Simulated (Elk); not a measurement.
## GdPd3: which magnetic order is lowest

Wanted: the moments of GdPd3 and the energy of each order that was tried.

Method: PBE with U = 6.00 eV on Gd f; all-electron APW+lo, Dirac cores, scalar-relativistic bands, in Elk 11.2.3 (patched build).

The database entry behind the starting cell differs from later determinations by our own check (about 0.3 % short), so it need not match the best structure at ambient conditions.

### Step 1. The starting structure

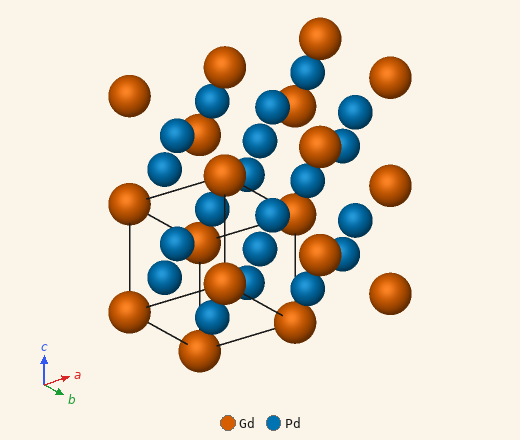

The cell as given, from a free direction (gadolinium orange, palladium blue). 2×1×2 cells are drawn. Some periodic images of atoms are drawn too.

### Step 2. Start 1: ferro +

The parallel start comes first: it fits the smallest cell, keeps the most symmetry and shows whether parallel moments form. A Hubbard U of customary size acts on the open shell; it was not fitted to this crystal.

The last three numbers of an atom's line are a seed field in its sphere. It points against the wanted moment and shrinks by the factor reducebf each loop.

elk.in

```
tasks
  0

xctype
  20

rgkmax
  7.0

nempty
  8

swidth
  0.001837

reducebf
  0.6

epsengy
  1e-05

maxscl
  100

lmaxi
  3

spinpol
  .true.

sppath
  './'

avec
  7.71008258847 0.00000000000 0.00000000000
  0.00000000000 7.71008258847 0.00000000000
  0.00000000000 0.00000000000 7.71008258847

atoms
  2
  'Gd.in'
  1
  0.0000000000 0.0000000000 0.0000000000   0.000000 0.000000 -0.500000
  'Pd.in'
  3
  0.0000000000 0.5000000000 0.5000000000   0.000000 0.000000 0.000000
  0.5000000000 0.0000000000 0.5000000000   0.000000 0.000000 0.000000
  0.5000000000 0.5000000000 0.0000000000   0.000000 0.000000 0.000000

ngridk
  10 10 10

dft+u
  1 1
  1 3 0.220496 0.000000
```

Command:

```
> OMP_NUM_THREADS=4 elk
```

Numbers of over 12 decimals in the logs are rounded to 6 here.

Output:

```text
Warning(init1): few empty states an atom for a second variation :    8.000000000
 they are its basis, with spin, DFT+U, afieldc (12 by default), in Hartree-Fock and RDMFT; 30 and more for pressures
Warning(gndstate): forces or DFT+U at lmaxo under 8 : 6
  [figures from our tests cut]: type lmaxo 8 and lmaxapw 10

--- INFO.OUT ---
┌─────────────────────────┐
│ Elk code version 11.2.3 │
└─────────────────────────┘

All units are atomic (Hartree, Bohr, etc.)

┌─────────────────────────────────────────────────┐
│ Ground-state run starting from atomic densities │
└─────────────────────────────────────────────────┘

Lattice vectors :
   7.710082588       0.000000000       0.000000000
   0.000000000       7.710082588       0.000000000
   0.000000000       0.000000000       7.710082588

Reciprocal lattice vectors :
  0.8149309991       0.000000000       0.000000000
   0.000000000      0.8149309991       0.000000000
   0.000000000       0.000000000      0.8149309991

Unit cell volume      :    458.3287393
Brillouin zone volume :   0.5412058903

Muffin-tin inner radius fraction :   0.1000000000E-01

Nuclei treated as point charges

Species : 1 (Gd)
 parameters loaded from : Gd.in
 name : gadolinium
 nuclear charge    :   -64.00000000
 electronic charge :    64.00000000
 atomic mass :    286649.2145
 muffin-tin radius :    2.800000000
 number of radial points in muffin-tin :   1393
 inner part over the whole radius :   0.9992705866E-02
 number on inner part of muffin-tin    :    998
 approximate nuclear radius :   0.9600684756E-04
 number of mesh points to nuclear radius :    511
 atomic positions (lattice), magnetic fields (Cartesian) :
  1 :   0.00000000  0.00000000  0.00000000    0.00000000  0.00000000 -0.50000000

Species : 2 (Pd)
 parameters loaded from : Pd.in
 name : palladium
 nuclear charge    :   -46.00000000
 electronic charge :    46.00000000
 atomic mass :    193991.7927
 muffin-tin radius :    2.600000000
 number of radial points in muffin-tin :    993
 inner part over the whole radius :   0.9945321312E-02
 number on inner part of muffin-tin    :    707
 approximate nuclear radius :   0.8586907259E-04
 number of mesh points to nuclear radius :    353
 atomic positions (lattice), magnetic fields (Cartesian) :
  1 :   0.00000000  0.50000000  0.50000000    0.00000000  0.00000000  0.00000000
  2 :   0.50000000  0.00000000  0.50000000    0.00000000  0.00000000  0.00000000
  3 :   0.50000000  0.50000000  0.00000000    0.00000000  0.00000000  0.00000000

Total number of atoms per unit cell :    4
Total muffin-tin volume :    312.8188525
 ratio of muffin-tin to unit cell volume :   0.6825207011

Spin treatment :
 spin-polarised
 global magnetic field (Cartesian) :    0.000000000       0.000000000       0.000000000
 collinear magnetisation in z-direction

Number of Bravais lattice symmetries :   48
Number of crystal symmetries         :   48
Crystal has inversion symmetry
Real symmetric eigensolver will be used

k-point grid :     10    10    10
k-point offset :    0.000000000       0.000000000       0.000000000
k-point set is reduced with full crystal symmetry group
Total number of k-points :       56

Muffin-tin radius times maximum |G+k| :    7.000000000
 using average radius
Maximum |G+k| for APW functions       :    2.641509434
Maximum (1/2)|G+k|²                   :    3.488786045
Maximum |G| for potential and density :    12.00000000
Constant for pseudocharge density :    8
 order of it for each species :   15  15
 order of it for pair densities of each species (exact exchange by exxq0 0: 15) :   11   9
Radial integration step length :    1

G-vector grid sizes :     30    30    30
Number of G-vectors :    13301

Maximum angular momentum used for
 APW functions            :    8
 outer part of muffin-tin :    6
 inner part of muffin-tin :    3

Total nuclear charge    :   -202.0000000
Total core charge       :    130.0000000
Total valence charge    :    72.00000000
Total excess charge     :    0.000000000
Total electronic charge :    202.0000000

Effective Wigner radius, rₛ :   0.8151653367

Number of empty states         :     32
Total number of valence states :    138
Total number of core states    :    130

Third-order local-orbitals added for an l without core states : T
Total number of local-orbitals :     88

Exchange-correlation functional :     20     0     0
 Perdew-Burke-Ernzerhof, Phys. Rev. Lett. 77, 3865 (1996)
 gradient requirement :    1
 generalised gradient approximation (GGA)

DFT+U calculation
 fully localised limit (FLL)
 see Phys. Rev. B 52, R5467 (1995)
 species : 1 (Gd), l = 3, U =   0.22049600, J =   0.00000000

Smearing type :    3
 Fermi-Dirac
Smearing width :   0.1837000000E-02
Effective electronic temperature (K) :    580.0787206

Mixing type :    3
 Broyden mixing, J. Phys. A: Math. Gen. 17, L317 (1984)

Kohn-Sham potential initialised from atomic data

┌──────────────────────────────┐
│ Self-consistent loop started │
└──────────────────────────────┘

┌─────────────────┐
│ Loop number : 1 │
└─────────────────┘

Energies :
 Fermi                       :     0.159200
 sum of occupied eigenvalues :     -16007.898446651
 electron kinetic            :      28163.139738749
 core electron kinetic       :      27382.231084315
 Coulomb                     :     -53877.840357274
 Coulomb potential           :     -43034.186277497
 nuclear-nuclear             :     -3068.5850658983
 electron-nuclear            :     -58675.432562517
 Hartree                     :      7866.1772711414
 Madelung                    :     -32360.747218526
 xc potential                :     -1136.8009044338
 xc effective B-field        :    -0.51745562450717E-02
 external B-field            :      0.000000
 exchange                    :     -675.07600376271
 correlation                 :     -11.167907759461
 DFT+U                       :      1.452943
 electron entropic           :    -0.21444190577786E-02
 total energy                :     -26399.493731760
 (external B-field energy excluded from total)

Density of states at Fermi energy :    195.7047973
 (states/Hartree/unit cell)

Estimated indirect band gap :   0.4145560401E-03
 from k-point 6 to k-point 9
Estimated direct band gap   :   0.5061813628E-03
 at k-point 6

Charges :
 core                        :    130.0000000
 valence                     :    72.00000000
 interstitial                :    4.873946330
 muffin-tins (core leakage)
  species : 1 (Gd)
   atom 1                    :    69.86329317     (  0.9999147828E-05)
  species : 2 (Pd)
   atom 1                    :    42.42092017     ( -0.6894040787E-06)
   atom 2                    :    42.42092017     ( -0.6894040787E-06)
   atom 3                    :    42.42092017     ( -0.6894040787E-06)
 total in muffin-tins        :    197.1260537
 total calculated charge     :    201.9979802
 total charge                :    202.0000000
 error                       :   0.2019847313E-02

Moments :
 interstitial                :   0.6357309332E-01
 muffin-tins
  species : 1 (Gd)
   atom 1                    :   0.7112803525
  species : 2 (Pd)
   atom 1                    :   0.4897484009E-01
   atom 2                    :   0.4897484009E-01
   atom 3                    :   0.4897484009E-01
 total in muffin-tins        :   0.8582048727
 total moment                :   0.9217779660

┌─────────────────┐
│ Loop number : 2 │
└─────────────────┘

Energies :
 Fermi                       :     0.151001
 sum of occupied eigenvalues :     -16007.175166929
 electron kinetic            :      28148.506616200
 core electron kinetic       :      27368.251591293
 Coulomb                     :     -53880.714307167
 Coulomb potential           :     -43027.725037791
 nuclear-nuclear             :     -3068.5850658983
 electron-nuclear            :     -58687.857525790
 Hartree                     :      7875.7282845217
 Madelung                    :     -32366.851788271
 xc potential                :     -1127.9299518490
 xc effective B-field        :    -0.19232955961497E-02
 external B-field            :      0.000000
 exchange                    :     -675.42197560749
 correlation                 :     -11.167112792185
 DFT+U                       :      1.502672
 electron entropic           :    -0.21775788590376E-02
 total energy                :     -26417.296284967
 (external B-field energy excluded from total)

Density of states at Fermi energy :    196.5909809
 (states/Hartree/unit cell)

Estimated indirect band gap :   0.7071120046E-04
 from k-point 45 to k-point 20
Estimated direct band gap   :   0.1050193363E-02
 at k-point 6

Charges :
 core                        :    130.0000000
 valence                     :    72.00000000
 interstitial                :    4.710925192
 muffin-tins (core leakage)
  species : 1 (Gd)
   atom 1                    :    69.78402763     (  0.1058430817E-04)
  species : 2 (Pd)
   atom 1                    :    42.50168239     ( -0.6894441889E-06)
   atom 2                    :    42.50168239     ( -0.6894441889E-06)
   atom 3                    :    42.50168239     ( -0.6894441889E-06)
 total in muffin-tins        :    197.2890748
 total calculated charge     :    201.9979245
 total charge                :    202.0000000
 error                       :   0.2075532309E-02

Moments :
 interstitial                :   0.6504289860E-01
 muffin-tins
  species : 1 (Gd)
   atom 1                    :   0.4310471726
  species : 2 (Pd)
   atom 1                    :   0.5331757996E-01
   atom 2                    :   0.5331757996E-01
   atom 3                    :   0.5331757996E-01
 total in muffin-tins        :   0.5909999125
 total moment                :   0.6560428111

RMS change in Kohn-Sham potential (target) :    3.450745811     (  0.1000000000E-05)
Absolute change in total energy (target)   :    17.80255321     (  0.1000000000E-04)

[... loops 3 to 28 left out ...]

┌──────────────────┐
│ Loop number : 29 │
└──────────────────┘

Energies :
 Fermi                       :     0.292433
 sum of occupied eigenvalues :     -15991.317356042
 electron kinetic            :      28112.241947852
 core electron kinetic       :      27383.600100982
 Coulomb                     :     -53851.657679648
 Coulomb potential           :     -43211.789151538
 nuclear-nuclear             :     -3068.5850658983
 electron-nuclear            :     -58450.947875343
 Hartree                     :      7667.8752615936
 Madelung                    :     -32245.763103878
 xc potential                :     -891.08422159095
 xc effective B-field        :    -0.685929
 external B-field            :      0.000000
 exchange                    :     -672.08194066115
 correlation                 :     -11.051735110878
 DFT+U                       :     0.772136
 electron entropic           :    -0.35040933966852E-03
 total energy                :     -26421.777622235
 (external B-field energy excluded from total)

Density of states at Fermi energy :    28.50615546
 (states/Hartree/unit cell)

Estimated indirect band gap :   0.1744494702E-02
 from k-point 5 to k-point 49
Estimated direct band gap   :   0.6860468268E-02
 at k-point 16

Charges :
 core                        :    130.0000000
 valence                     :    72.00000000
 interstitial                :    4.052612635
 muffin-tins (core leakage)
  species : 1 (Gd)
   atom 1                    :    62.33932316     (  0.1003555692E-04)
  species : 2 (Pd)
   atom 1                    :    45.20268807     ( -0.6896903777E-06)
   atom 2                    :    45.20268807     ( -0.6896903777E-06)
   atom 3                    :    45.20268807     ( -0.6896903777E-06)
 total in muffin-tins        :    197.9473874
 total calculated charge     :    201.9980133
 total charge                :    202.0000000
 error                       :   0.1986679514E-02

Moments :
 interstitial                :   0.1067856638
 muffin-tins
  species : 1 (Gd)
   atom 1                    :    7.096765386
  species : 2 (Pd)
   atom 1                    :  -0.2918423844E-01
   atom 2                    :  -0.2918423844E-01
   atom 3                    :  -0.2918423844E-01
 total in muffin-tins        :    7.009212671
 total moment                :    7.115998335

RMS change in Kohn-Sham potential (target) :   0.2552098929E-06 (  0.1000000000E-05)
Absolute change in total energy (target)   :   0.6516860594E-05 (  0.1000000000E-04)

Convergence targets achieved

┌──────────────────┐
│ Loop number : 30 │
└──────────────────┘

Energies :
 Fermi                       :     0.292433
 sum of occupied eigenvalues :     -15991.317355299
 electron kinetic            :      28112.241943761
 core electron kinetic       :      27383.600100929
 Coulomb                     :     -53851.657679107
 Coulomb potential           :     -43211.789151679
 nuclear-nuclear             :     -3068.5850658983
 electron-nuclear            :     -58450.947875675
 Hartree                     :      7667.8752624665
 Madelung                    :     -32245.763103268
 xc potential                :     -891.08421809479
 xc effective B-field        :    -0.685929
 external B-field            :      0.000000
 exchange                    :     -672.08194054599
 correlation                 :     -11.051735135816
 DFT+U                       :     0.772136
 electron entropic           :    -0.35041186714656E-03
 total energy                :     -26421.777625717
 (external B-field energy excluded from total)

Density of states at Fermi energy :    28.50648666
 (states/Hartree/unit cell)

Estimated indirect band gap :   0.1745131567E-02
 from k-point 5 to k-point 49
Estimated direct band gap   :   0.6860164460E-02
 at k-point 16

Charges :
 core                        :    130.0000000
 valence                     :    72.00000000
 interstitial                :    4.052612355
 muffin-tins (core leakage)
  species : 1 (Gd)
   atom 1                    :    62.33932322     (  0.1003555972E-04)
  species : 2 (Pd)
   atom 1                    :    45.20268814     ( -0.6896908147E-06)
   atom 2                    :    45.20268814     ( -0.6896908147E-06)
   atom 3                    :    45.20268814     ( -0.6896908147E-06)
 total in muffin-tins        :    197.9473876
 total calculated charge     :    201.9980133
 total charge                :    202.0000000
 error                       :   0.1986679505E-02

Moments :
 interstitial                :   0.1067773651
 muffin-tins
  species : 1 (Gd)
   atom 1                    :    7.096759226
  species : 2 (Pd)
   atom 1                    :  -0.2917995370E-01
   atom 2                    :  -0.2917995370E-01
   atom 3                    :  -0.2917995370E-01
 total in muffin-tins        :    7.009219365
 total moment                :    7.115996730

┌──────────────────────────────┐
│ Self-consistent loop stopped │
└──────────────────────────────┘

Warning : forces or DFT+U at lmaxo under 8 : 6

Wrote STATE.OUT
```

The job ended after 9.3 min (4 threads of Arm Neoverse V2, shared host; peak memory 0.58 GiB; 33 min of CPU time).

Spin moment in the muffin-tin sphere by atom:

| atom | spin moment in the muffin-tin sphere (μB) |
| --- | --- |
| Gd1 | 7.10 |
| Pd2 | -0.03 |
| Pd3 | -0.03 |
| Pd4 | -0.03 |

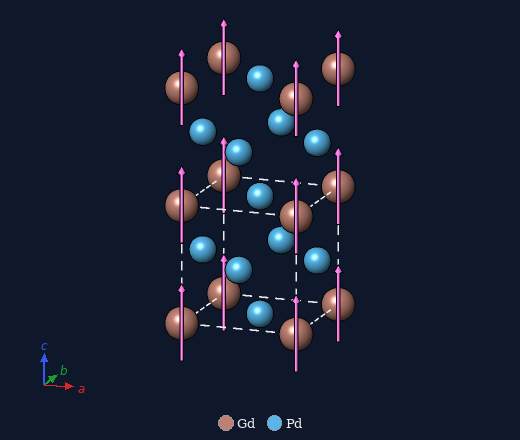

Spin moment in the muffin-tin sphere as arrows, the longest 7.10 μB. Up and down stand for the sign. Arrows give size and sign along the axis of quantisation, drawn up and down the page. 1×1×2 cells are drawn. Some periodic images of atoms are drawn too.

Read from the output:

```yaml
density_of_states_at_the_fermi_level: 1.048 states/eV/cell
moment_between_the_spheres: 0.1068 μB
magnetization: 7.116 μB
final_state: ferromagnetic
```

After 30 cycles the largest moment stands at 7.10 μB.

(Part 1 of 2 ends here.)

[Logs and program files are shortened in this print: banners, set-up blocks, solver, clock and traceback lines can be left out without a mark of their own.]

[Logs are printed without paths, hosts, clocks, repeated set-up lines and the standing remarks that a program may print on its own settings, such as how far it seeks lower states.]

[Hosts, paths, dates, database ids (printed as entryN), source tags and the programs' standing remarks are cut or masked in the printed files.]

[Where a cell is said to come from a database of computed structures, the database is the Materials Project.]
